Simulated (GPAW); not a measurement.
System: GaP, space group P6_3mc (No. 186).

Starting cell:
```xyz
4
Lattice="3.8956 0.0000 0.0000 -1.9478 3.3736 0.0000 0.0000 0.0000 6.4215" Properties=species:S:1:pos:R:3 pbc="T T T"
Ga    0.0000    2.2491    0.0010
Ga    1.9478    1.1245    3.2117
P     0.0000    2.2491    2.4007
P     1.9478    1.1245    5.6115
```

Calculation (GPAW 26.7.0): PAW DFT in plane waves, on a grid or in atomic orbitals, no spin polarisation; elastic constants in Voigt order on the axes of the given cell. Level: RPBE with D3.

- k mesh: 6×6×3
- occupations: Fermi–Dirac
- smearing width: 0.05 eV
- potentials: GPAW PAW data sets (gpaw data 1.2.1)
- wave cutoff: 600 eV
- read at: relaxed cell
- program settings: basis pw, grid held yes

The cell shown is the relaxed one, at which the result was read.

Describe the result: the Young's modulus as a function of direction in the xy, xz and yz planes.

Over all directions E runs from 108 to 172 GPa, a ratio of 1.59. E is 133 GPa along x, 133 GPa along y and 172 GPa along z, and 109 GPa along the body diagonal x + y + z. The Hill averages are K = 82 GPa and G = 49 GPa; K/G = 1.65.

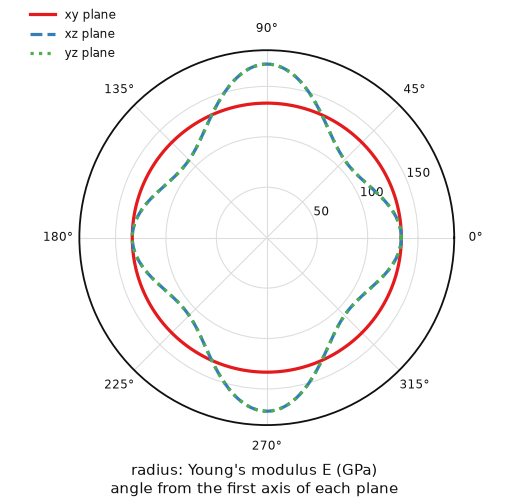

The RPBE+D3 elastic-constant run behind this (4 atoms in its input) took 6.8 min of wall time on one thread of Intel Xeon Platinum 8375C (Ice Lake). The host was shared, so the time is rough.
